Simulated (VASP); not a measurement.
# InSe: infrared lines

InSe (space group P6̄m2, No. 187), with a = 3.978 Å and c = 16.271 Å. The modes were computed with LDA in VASP (6 × 6 × 2 k-points), at the computed lattice constants. Each line is drawn with a width of 8 cm⁻¹, chosen for the plot; the lines are those of transverse modes, and the longitudinal ones of polar modes lie higher.

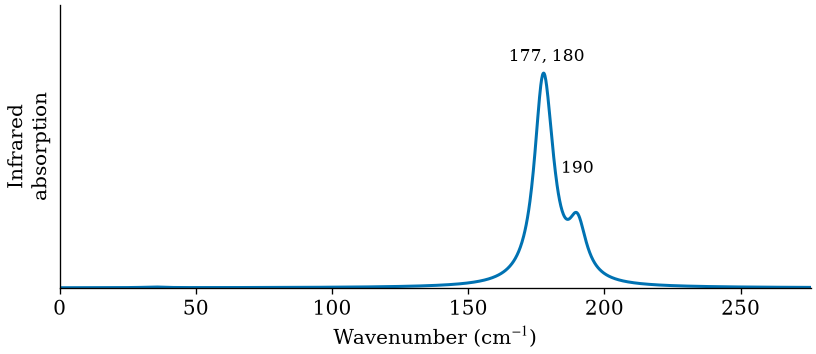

The primitive cell has eight atoms, so there are 21 optical modes at the zone centre; they fall on 14 frequencies. In the infrared spectrum the mode at 177.5 cm⁻¹ stands out.

Run time: 16 min on 4 MPI ranks of Intel Xeon 6975P-C (Granite Rapids), shared host (VASP, DFPT phonons and dielectric response, LDA, InSe, 8 atoms, k-mesh 6×6×2, cutoff 450 eV).
